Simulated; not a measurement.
# PbSe (Clausthalite, Fm-3m) under uniaxial strain along [001], part 2 of 3

Aim: how do the optical modes of PbSe (Clausthalite, Fm-3m) shift and split under this strain?

DFT PBE, scalar-relativistic, plane waves, PAW; PAW set soft_1.

So far. Step 3 (Tight relaxation): The forces vanish by symmetry and the pressure is 0.004 GPa, within the tolerances set. The cell now holds 30.05 Å³/atom.

In doubt: the program warns that the response may not be converged on this k-mesh (steps 4, 6), which bears on the force constants and all frequencies.

## 4. Modes at rest

The modes at rest are the reference of the series, and the response to a field gives the dielectric tensor and the Born charges.

File input.yaml:

```yaml
crystal:
  lattice:
    - [0.0, 3.1088988456, 3.1088988456]
    - [3.1088988456, 0.0, 3.1088988456]
    - [3.1088988456, 3.1088988456, 0.0]
  atoms:
    - { symbol: Se, position: [0.5, 0.5, 0.5] }
    - { symbol: Pb, position: [0.0, 0.0, 0.0] }
kpoints:
  mp_grid: { grid: [16, 16, 16] }
hamiltonian:
  xc: pbe
  pseudopotentials: { kind: paw, paw: { folder: soft_1 } }
scf:
  occupations: { method: fixed }
output:
  eigenvalues: true
phonons:
  method: dfpt
  dielectric: true
  rigid_motions: translations
```

Started as:

```sh
$ dft run input.yaml --threads 4 --pin off --max-ram 10240MiB --backend cpu --events-out ev --progress --plain --runs-dir out
```

Numbers of over 12 decimals in the logs are rounded to 6 here.

The program printed:

```text
[...]
Crystal: 2 atoms, lattice volume = 60.097 Å³
Basis set: ecut = 420 eV, 1211 PW (Γ), exchange–correlation on 60×60×60 points (8 copies of the dense FFT grid, shifted against one another)
Bands: 19, of which v1, the nominal top of the filled ones, is band 15 counted from 1 (14 counted from 0)
Symmetry: 48 space group operations
k-points: 349 of 4096 (irreducible under 8 space group operations, time reversal used)
[...]
SCF iter   1: F=—  HF=-17379.154922 eV  |F-HF|=—  |Δ(HF+E_count)|=         —  Δρ=2.14e-2  dr2=4.64e-1  ethr=3.10e-3  ⟨swp⟩=5.0  Hψ=27525  notcnv=0  defer=560
[...]
SCF iter   9: F=-17379.051282 eV  HF=-17379.051282 eV  |F-HF|=7.28e-12  |Δ(HF+E_count)|=  6.98e-10  Δρ=1.21e-7  dr2=8.85e-12  ethr=1.00e-12  ⟨swp⟩=8.6  Hψ=40085  notcnv=0
SCF 1 converged in 9 iterations: F = -17379.051282 eV  dr2 = 8.85e-12
[...]
DFPT response loops at Γ: preconditioner auto → none (the input reference at scf.mixing.eps_inf says where Resta's filter doesn't serve); β = 0.50; Broyden in place of MSR1
── the response to a field inside a basis, on 16×16×16 k-points: an SCF that follows is theirs, and a resumed run solves both again ──
Bands: 16, of which v1, the nominal top of the filled ones, is band 15 counted from 1 (14 counted from 0)
k-points: 408 of 4096 (irreducible under 12 space group operations)
[...]
Eigensolver: Dense (408 Hₖ)
SCF iter   1: F=—  HF=-17379.046947 eV  |F-HF|=—  |Δ(HF+E_count)|=         —  Δρ=9.79e-5  dr2=1.33e-6  ethr=1.00e-1
[...]
SCF iter   3: F=-17379.046949 eV  HF=-17379.046949 eV  |F-HF|=7.28e-12  |Δ(HF+E_count)|=   5.13e-7  Δρ=1.10e-5  dr2=4.10e-8  ethr=1.13e-9
SCF 1 converged in 3 iterations: F = -17379.046949 eV  dr2 = 4.10e-8
[...]
WARN: field response: ε∞ stands inside a basis, on 16×16×16 points; the force constants stand on the 16×16×16 k-mesh, whose period is 13.65 times the interband length at k = (0.0000, 0.0000, -0.5000), direct gap 0.440 eV, under 14: take them and everything formed from them as unconverged, and compare with a denser kpoints.mp_grid
SCF converged after 9 iterations
Free energy (F): -17379.051282 eV
[...]
Internal energy: -17379.051282 eV  (E = F + TS)
E sigma→0 (E₀):  -17379.051282 eV
Fermi energy:    8.178267 eV
[...]
--- Band table (eV; the first three rows and the last of 349) ---
  k-point 0: bands = [... 11 lower, 1.8350, 6.5437, 6.5437, 6.5437, 12.8218, 12.8218, 12.8218, 14.8357]
  k-point 1: bands = [... 11 lower, 1.7469, 6.5531, 6.5531, 6.6048, 12.5013, 12.6413, 12.6413, 14.7634]
  k-point 2: bands = [... 11 lower, 1.5029, 6.5815, 6.5815, 6.7694, 11.8217, 12.2062, 12.2062, 14.6467]
  k-point 348: bands = [... 11 lower, 0.3597, 4.3288, 4.3288, 7.5077, 10.1402, 13.1277, 13.1277, 15.8628]
--- Phonons (Γ-DFPT): 2 representative perturbations + reference, on 349 of 4096 k-points (Σ response iterations 6) ---
  k mesh reduced under 8 symmetry operations, with k and −k counted as one. Each operation leaves every solved perturbation unchanged. A smaller set is not considered because the run solves the response to a homogeneous field
  ASR residual: 2.173e-4 → 0.000e0 eV/Å²; symmetrization residual: 2.392e-6 eV/Å²
  ASR residual per site (eV/Å²): 2.96e-5 2.17e-4
  Γ frequencies (cm⁻¹): 0.00 0.00 0.00 31.06 31.06 31.06
  ε∞ (high-frequency dielectric tensor):
       20.038889     0.000000    -0.000000
        0.000000    20.038889     0.000000
       -0.000000     0.000000    20.038889
  ε⁰ (static dielectric tensor: ions relaxed, cell fixed):
      364.251162    -0.000000    -0.000000
       -0.000000   364.251162     0.000000
       -0.000000     0.000000   364.251162
  ε⁰ − ε∞ (ionic part):
      344.212273    -0.000000     0.000000
       -0.000000   344.212273     0.000000
        0.000000     0.000000   344.212273
  softest optical mode at Γ: 31.06 cm⁻¹; the repairs (sum rule, projections) moved no ω² at Γ by more than (0.58 cm⁻¹)²
  Born effective charges Z* (e; rows j = field, columns β = displacement):
    site 0:
        -4.81533   -0.00000   -0.00000
         0.00000   -4.81533    0.00000
         0.00000    0.00000   -4.81533
    site 1:
         4.81533    0.00000    0.00000
        -0.00000    4.81533   -0.00000
        -0.00000   -0.00000    4.81533
  Z* charge neutrality: 6.071e-4 e pre-enforcement
  solved inside a basis spanned on kpoints, on 16×16×16 k-points, its susceptibility summed on 20×20×20: ε∞ is read to err by 8.6e-2, Z* by 2.9e-2 e (field_mesh: kpoints solves on kpoints); Z* is corrected for what the basis lacks
  optical modes at Γ without the LO–TO term, one row a degenerate level:
      ω (cm⁻¹)  modes    IR ((D/Å)²/amu)
         31.06      3            28.0675
  optical modes at Γ + LO–TO along q̂ = [1.0000, 0.0000, 0.0000]:
      ω (cm⁻¹)  modes    IR ((D/Å)²/amu)
         31.06      2            18.7117
        132.42      1             9.3558
  optical modes at Γ + LO–TO along q̂ = [0.0000, 1.0000, 0.0000]:
      ω (cm⁻¹)  modes    IR ((D/Å)²/amu)
         31.06      2            18.7117
        132.42      1             9.3558
  optical modes at Γ + LO–TO along q̂ = [0.0000, 0.0000, 1.0000]:
      ω (cm⁻¹)  modes    IR ((D/Å)²/amu)
         31.06      2            18.7117
        132.42      1             9.3558
```

The job ended after 3.1 min (4 threads of AMD EPYC (Zen 3), shared host; peak memory 1.7 GiB).

This step gave:

* sum-rule residual before enforcement: 2.17e-4 eV/Å²
* miss of the charge sum rule: 6.07e-4 e
* estimated error of the dielectric tensor: 0.08564
* estimated error of the Born charges: 0.02892 e
* point group: m-3m
* highest optical mode at the zone centre (no LO-TO term): 31.06 cm⁻¹
* lowest optical zone-centre mode: 31.06 cm⁻¹
* mean high-frequency dielectric constant: 20.04
* largest Born charge (third of the trace): -4.815 e
* mean static dielectric constant: 364.3
* top of the zone-centre spectrum with the field: 132.4 cm⁻¹

Without the LO-TO term. Patterns of degenerate modes are one choice out of their space. Modes at Γ, with each element's share of the kinetic energy:

| mode | frequency (cm⁻¹) | symmetry | Se % | Pb % |
| --- | --- | --- | --- | --- |
| 1 | 0.0 | acoustic | 28 | 72 |
| 2 | 0.0 | acoustic | 28 | 72 |
| 3 | 0.0 | acoustic | 28 | 72 |
| 4 | 31.1 | T1u | 72 | 28 |
| 5 | 31.1 | T1u | 72 | 28 |
| 6 | 31.1 | T1u | 72 | 28 |

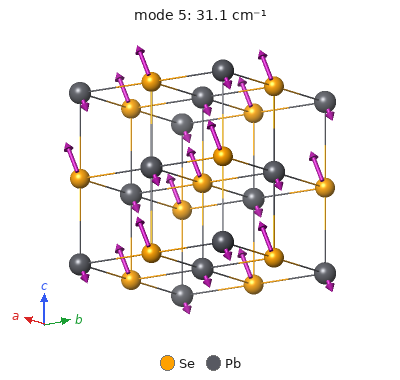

Displacement patterns of mode 5 at Γ; arrows are exaggerated. Some periodic images of atoms are drawn too.

Optical modes at the zone centre, without and with the macroscopic field of the longitudinal modes; each column is sorted by frequency, so a row need not hold one and the same mode. Modes with and without the field, by row:

| rank among optical modes | no field (cm⁻¹) | q along (1, 0, 0) (cm⁻¹) |
| --- | --- | --- |
| 1 | 31.1 | 31.1 |
| 2 | 31.1 | 31.1 |
| 3 | 31.1 | 132.4 |

Born charge (rows field, columns displacement) (e), principal values of the symmetric part by kind of site:

| atom | atoms with these values | low | middle | high | mean |
| --- | --- | --- | --- | --- | --- |
| Se1 | 1 | -4.82 | -4.82 | -4.82 | -4.82 |
| Pb2 | 1 | 4.82 | 4.82 | 4.82 | 4.82 |

In full for Pb2:

```
4.82 0.00 0.00
0.00 4.82 0.00
0.00 0.00 4.82
```

High-frequency dielectric tensor:

```
20.04  0.00  0.00
 0.00 20.04  0.00
 0.00  0.00 20.04
```

Static dielectric tensor (ions relaxed, fixed cell):

```
364.3   0.0   0.0
  0.0 364.3   0.0
  0.0   0.0 364.3
```

Transverse modes. Lines of the infrared spectrum (strongest = 100):

| position (cm⁻¹) | label | relative intensity |
| --- | --- | --- |
| 31 | T1u | 100 |

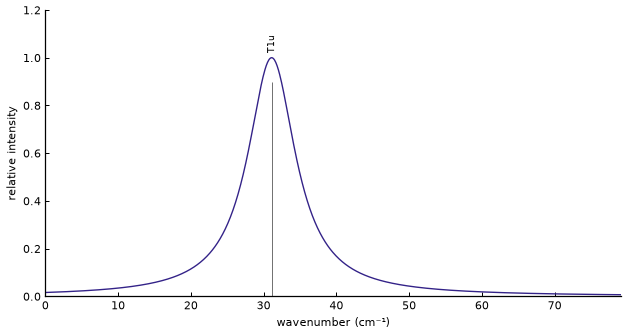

The infrared spectrum, broadened with Lorentzians of width 8 cm⁻¹; bars mark the lines.

Before it was imposed, the acoustic sum rule was missed by 2.2e-4 eV/Å² and the charge sum rule by 6.1e-4 e. Small misses are needed for a sound result but don't prove that mesh and cutoff are converged. The lowest optical mode is real, 31.1 cm⁻¹.

The log warns of the k mesh: “the force constants stand on the 16×16×16 k-mesh, whose period is 13.65 times the interband length at k = (0.0000, 0.0000, -0.5000), direct gap 0.440 eV, under 14: take them and everything formed from them as unconverged”. So the frequencies of this run count as unconverged too.

## 5. Relaxation of a member: uniaxial strain of +4 % along [001]

The cell takes a uniaxial strain of +4 % along [001]. The strained length and the angles are held, while the rest of the cell and the atoms relax.

File input.yaml:

```yaml
crystal:
  lattice:
    - [0.0, 3.1000444317, 3.2332547996]
    - [3.1000444317, 0.0, 3.2332547996]
    - [3.1000444317, 3.1000444317, 0.0]
  atoms:
    - { symbol: Se, position: [0.5, 0.5, 0.5] }
    - { symbol: Pb, position: [0.0, 0.0, 0.0] }
  conventional_axes: [[-1, 1, 1], [1, -1, 1], [1, 1, -1]]
kpoints:
  mp_grid: { grid: [16, 16, 16] }
hamiltonian:
  xc: pbe
  pseudopotentials: { kind: paw, paw: { folder: soft_1 } }
scf:
  occupations: { method: gaussian, width: 0.02 }
output:
  forces: true
  stress: true
  eigenvalues: true
relax:
  adjacent_minimum: "off"
  f_tol: 0.001
  max_steps: 60
  cell: { stress_tol: 0.01, fix: [c, angles] }
```

The program printed:

```text
[...]
Crystal: 2 atoms, lattice volume = 62.145 Å³
Basis set: ecut = 420 eV, 1227 PW (Γ), exchange–correlation on 60×60×60 points (8 copies of the dense FFT grid, shifted against one another)
Bands: 19, of which v1, the nominal top of the filled ones, is band 15 counted from 1 (14 counted from 0)
Symmetry: 16 space group operations
[...]
k-points: 349 of 4096
[...]
k-point 348: bands = [... 11 lower, 0.5873, 3.4405, 5.0180, 5.0180, 11.8551, 13.1064, 13.2033, 13.2033]
--- Relaxed structure (3 steps of the walk, 3 accepted, 1 SCFs on fresh bases) ---
[...]
cell:  # Å, volume = 62.0263 Å³
    - [0.0, 3.097085, 3.2332547996]
    - [3.097085, 0, 3.2332547996]
    - [3.097085, 3.097085, 0]
  atoms:
    - { symbol: Se, position: [0.500000, 0.500000, 0.500000] }
    - { symbol: Pb, position: [0, 0, 0] }
[key lines of the parts left out:]
SCF converged after 5 iterations
Free energy (F): -17379.022998 eV
Fermi energy:    7.958751 eV
P = ⅓ Tr σ = -1.1545 GPa (-11.545 kbar)
```

The job ended after 36 s (4 threads; peak memory 0.69 GiB; 2.2 min of CPU time).

Little changed from the start: no atom moved by 0.005 Å and no cell edge by 0.1 %.

This step gave:

| Item | Value |
| --- | --- |
| pressure | -1.154 GPa |
| gap on the k-mesh | 0.4867 eV |
| volume per atom | 31.01 Å³ |

The forces vanish by symmetry.

## 6. Zone-centre modes of the member: uniaxial strain of +4 % along [001]

The zone-centre modes follow for uniaxial strain of +4 % along [001], with the response to a field.

input.yaml, the sections that differ from step 5:

```yaml
crystal:
  lattice:
    - [0.0, 3.0970846954, 3.2332547996]
    - [3.0970846954, 0.0, 3.2332547996]
    - [3.0970846954, 3.0970846954, 0.0]
  atoms:
    - { symbol: Se, position: [0.5, 0.5, 0.5] }
    - { symbol: Pb, position: [0.0, 0.0, 0.0] }
scf:
  occupations: { method: fixed }
output:
  eigenvalues: true
phonons:
  method: dfpt
  dielectric: true
  rigid_motions: translations
# kpoints, hamiltonian: as in step 5
# relax: removed
```

The program printed:

```text
[...]
Crystal: 2 atoms, lattice volume = 62.026 Å³
Basis set: ecut = 420 eV, 1227 PW (Γ), exchange–correlation on 60×60×60 points (8 copies of the dense FFT grid, shifted against one another)
Bands: 19, of which v1, the nominal top of the filled ones, is band 15 counted from 1 (14 counted from 0)
Symmetry: 16 space group operations
k-points: 1098 of 4096 (irreducible under 2 space group operations, time reversal used)
[...]
SCF iter   1: F=—  HF=-17379.139767 eV  |F-HF|=—  |Δ(HF+E_count)|=         —  Δρ=2.16e-2  dr2=5.15e-1  ethr=3.10e-3  ⟨swp⟩=5.0  Hψ=86133  notcnv=0  defer=1843
[...]
SCF iter   9: F=-17379.022998 eV  HF=-17379.022998 eV  |F-HF|=1.46e-11  |Δ(HF+E_count)|=   2.65e-9  Δρ=1.37e-7  dr2=1.28e-11  ethr=1.00e-12  ⟨swp⟩=9.0  Hψ=131144  notcnv=0
SCF 1 converged in 9 iterations: F = -17379.022998 eV  dr2 = 1.28e-11
[...]
NSCF: frozen V_eff on 3 k-points
[...]
Bands: 16, of which v1, the nominal top of the filled ones, is band 15 counted from 1 (14 counted from 0)
k-points: 1088 of 4096 (irreducible under 4 space group operations)
[...]
Eigensolver: Dense (1088 Hₖ)
SCF iter   1: F=—  HF=-17379.019673 eV  |F-HF|=—  |Δ(HF+E_count)|=         —  Δρ=1.08e-4  dr2=1.57e-6  ethr=1.00e-1
[...]
SCF iter   3: F=-17379.019674 eV  HF=-17379.019674 eV  |F-HF|=1.11e-8  |Δ(HF+E_count)|=   4.91e-7  Δρ=1.11e-5  dr2=2.68e-8  ethr=1.24e-9
SCF 1 converged in 3 iterations: F = -17379.019674 eV  dr2 = 2.68e-8
[...]
SCF converged after 9 iterations
Free energy (F): -17379.022998 eV
[...]
Internal energy: -17379.022998 eV  (E = F + TS)
E sigma→0 (E₀):  -17379.022998 eV
Fermi energy:    7.715396 eV
[...]
--- Band table (eV; the first three rows and the last of 1098) ---
  k-point 0: bands = [... 11 lower, 1.3211, 6.0769, 6.0769, 6.4212, 11.7052, 12.5766, 12.5766, 14.2568]
  k-point 1: bands = [... 11 lower, 1.2414, 6.0907, 6.1230, 6.4335, 11.5096, 12.3051, 12.3968, 14.2937]
  k-point 2: bands = [... 11 lower, 1.0198, 6.1318, 6.2319, 6.4850, 11.0231, 11.7495, 11.9599, 14.2280]
  k-point 1097: bands = [... 11 lower, 0.5873, 3.4405, 5.0180, 5.0180, 11.8551, 13.1064, 13.2033, 13.2033]
[...]
ASR residual: 1.646e-4 → 0.000e0 eV/Å²; symmetrization residual: 1.561e-5 eV/Å²
  ASR residual per site (eV/Å²): 6.77e-5 1.65e-4
  Γ frequencies (cm⁻¹): -55.50 0.00 0.00 0.00 32.50 32.50
  ε∞ (high-frequency dielectric tensor):
       20.121855    -0.000000     0.000000
       -0.000000    20.121855    -0.000000
        0.000000    -0.000000    17.527895
[...]
Born effective charges Z* (e; rows j = field, columns β = displacement):
    site 0:
        -5.05842   -0.00000   -0.00000
         0.00000   -5.05842    0.00000
        -0.00000    0.00000   -4.30395
    site 1:
         5.05842    0.00000    0.00000
        -0.00000    5.05842   -0.00000
         0.00000   -0.00000    4.30395
  Z* charge neutrality: 3.772e-3 e pre-enforcement
[...]
optical modes at Γ without the LO–TO term, one row a degenerate level:
      ω (cm⁻¹)  modes    IR ((D/Å)²/amu)
        -55.50      1             7.4742
         32.50      2            20.6486
  optical modes at Γ + LO–TO along q̂ = [1.0000, 0.0000, 0.0000]:
      ω (cm⁻¹)  modes    IR ((D/Å)²/amu)
        -55.50      1             7.4742
         32.50      1            10.3243
        136.75      1            10.3243
  optical modes at Γ + LO–TO along q̂ = [0.0000, 1.0000, 0.0000]:
      ω (cm⁻¹)  modes    IR ((D/Å)²/amu)
        -55.50      1             7.4742
         32.50      1            10.3243
        136.75      1            10.3243
  optical modes at Γ + LO–TO along q̂ = [0.0000, 0.0000, 1.0000]:
      ω (cm⁻¹)  modes    IR ((D/Å)²/amu)
         32.50      2            20.6486
        107.62      1             7.4742
```

Run time: 11 min. Hardware: 4 threads; peak memory 4.8 GiB; 41 min of CPU time.

Numbers from this step:

| Quantity | Value |
| --- | --- |
| sum-rule residual before enforcement | 1.65e-4 eV/Å² |
| miss of the charge sum rule | 0.003772 e |
| estimated error of the dielectric tensor | 0.08021 |
| estimated error of the Born charges | 0.03150 e |
| point group | 4/mmm |
| highest optical mode at the zone centre (no LO-TO term) | 32.5 cm⁻¹ |
| lowest optical zone-centre mode | -55.5 cm⁻¹ |
| mean high-frequency dielectric constant | 19.26 |
| largest Born charge (third of the trace) | -4.807 e |
| top of the zone-centre spectrum with the field | 136.8 cm⁻¹ |

Without the LO-TO term. Patterns of degenerate modes are one choice out of their space. Modes at Γ, with each element's share of the kinetic energy (negative means imaginary):

| mode | frequency (cm⁻¹) | symmetry | Se % | Pb % |
| --- | --- | --- | --- | --- |
| 1 | -55.5 | A2u | 72 | 28 |
| 2 | 0.0 | acoustic | 28 | 72 |
| 3 | 0.0 | acoustic | 28 | 72 |
| 4 | 0.0 | acoustic | 28 | 72 |
| 5 | 32.5 | Eu | 72 | 28 |
| 6 | 32.5 | Eu | 72 | 28 |

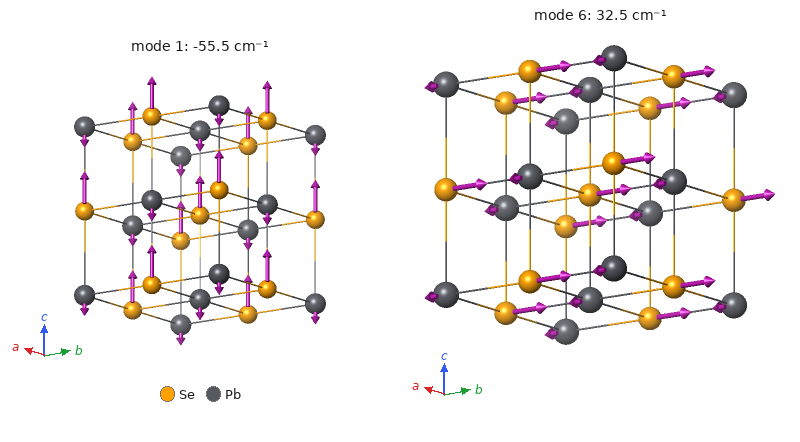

Displacement patterns of modes 1 and 6 at Γ; arrows are exaggerated. Some periodic images of atoms are drawn too.

Transverse modes; imaginary modes are left out. Lines of the infrared spectrum (strongest = 100):

| position (cm⁻¹) | label | relative intensity |
| --- | --- | --- |
| 32 | Eu | 100 |

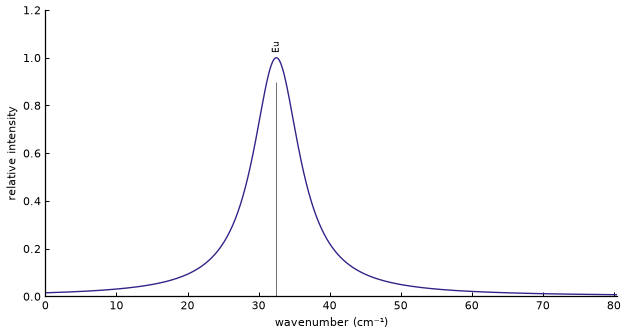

The infrared spectrum, broadened with Lorentzians of width 8 cm⁻¹; bars mark the lines.

Without the LO-TO term the lowest optical mode is imaginary, 55.5i cm⁻¹, so the energy falls along it, and the highest lies at 32.5 cm⁻¹.

The log warns of the k mesh: “the force constants stand on the 16×16×16 k-mesh, whose period is 13.80 times the interband length at k = (0.0000, 0.0000, -0.5000), direct gap 0.487 eV, under 14: take them and everything formed from them as unconverged”. So the frequencies of this run count as unconverged too.

## 7. Relaxation of a member: uniaxial strain of -4 % along [001]

The cell takes a uniaxial strain of -4 % along [001]. The strained length and the angles are held, while the rest of the cell and the atoms relax.

File input.yaml:

```yaml
crystal:
  lattice:
    - [0.0, 3.1182109695, 2.9845428916]
    - [3.1182109695, 0.0, 2.9845428916]
    - [3.1182109695, 3.1182109695, 0.0]
  atoms:
    - { symbol: Se, position: [0.5, 0.5, 0.5] }
    - { symbol: Pb, position: [0.0, 0.0, 0.0] }
  conventional_axes: [[-1, 1, 1], [1, -1, 1], [1, 1, -1]]
kpoints:
  mp_grid: { grid: [16, 16, 16] }
hamiltonian:
  xc: pbe
  pseudopotentials: { kind: paw, paw: { folder: soft_1 } }
scf:
  occupations: { method: gaussian, width: 0.02 }
output:
  forces: true
  stress: true
  eigenvalues: true
relax:
  adjacent_minimum: "off"
  f_tol: 0.001
  max_steps: 60
  cell: { stress_tol: 0.01, fix: [c, angles] }
```

The program printed:

```text
[...]
Crystal: 2 atoms, lattice volume = 58.039 Å³
Basis set: ecut = 420 eV, 1153 PW (Γ), exchange–correlation on 60×60×60 points (8 copies of the dense FFT grid, shifted against one another)
Bands: 19, of which v1, the nominal top of the filled ones, is band 15 counted from 1 (14 counted from 0)
Symmetry: 16 space group operations
[...]
k-points: 349 of 4096
[...]
k-point 348: bands = [... 11 lower, 1.2585, 3.7995, 5.5187, 5.5187, 12.3754, 14.1458, 14.1458, 15.0936]
--- Relaxed structure (3 steps of the walk, 3 accepted, 1 SCFs on fresh bases) ---
[...]
cell:  # Å, volume = 58.1569 Å³
    - [0.0, 3.121382, 2.9845428916]
    - [3.121382, 0.0, 2.9845428916]
    - [3.121382, 3.121382, 0.0]
  atoms:
    - { symbol: Se, position: [0.500000, 0.500000, 0.5] }
    - { symbol: Pb, position: [0, 0, 0] }
[key lines of the parts left out:]
SCF converged after 7 iterations
Free energy (F): -17379.010554 eV
Fermi energy:    8.907579 eV
P = ⅓ Tr σ = 1.9582 GPa (19.582 kbar)
```

Elapsed: 39 s, on 4 threads; peak memory 0.67 GiB.

Step by step:

| step | energy less that of the first step (eV) | largest force component (eV/Å) | pressure (GPa) | volume (Å³) |
| --- | --- | --- | --- | --- |
| 1 | 0.0000 | 0.0000 | 2.06 | 58.04 |
| 2 | 0.0000 | 0.0000 | 1.93 | 58.19 |
| 3 | 0.0000 | 0.0000 | 1.96 | 58.16 |
| 4* | 0.0000 | 0.0000 | 1.96 | 58.16 |

Relaxation steps marked * repeat the geometry before them on a plane-wave basis chosen anew for their cell, so energy and pressure can jump there.

Forces are held to the 16 operations that the run works with; a distortion that breaks them can't arise in this run.

| conventional cell, symmetrised | before | after | change |
| --- | --- | --- | --- |
| a (Å) | 4.410 | 4.414 | +0.1 % |
| b (Å) | 4.410 | 4.414 | +0.1 % |
| c (Å) | 5.969 | 5.969 | -0.0 % |
| volume (Å³/atom) | 29.02 | 29.08 | +0.2 % |

The relaxed structure:

```xyz
2
Lattice="0.0000 3.1214 2.9845 3.1214 0.0000 2.9845 3.1214 3.1214 0.0000" Properties=species:S:1:pos:R:3 pbc="T T T"
Se    3.1214    3.1214    2.9845
Pb    0.0000    0.0000    0.0000
```

This step gave:

```
pressure          : 1.958 GPa
gap on the k-mesh : 0.2809 eV
volume per atom   : 29.08 Å³
```

The forces vanish by symmetry.

(Continued in part 3 of 3.)

[Logs are printed without paths, hosts, clocks, repeated set-up lines and the standing remarks that a program may print on its own settings, such as how far it seeks lower states.]

[Hosts, paths, dates, database ids (printed as entryN), source tags and the programs' standing remarks are cut or masked in the printed files.]
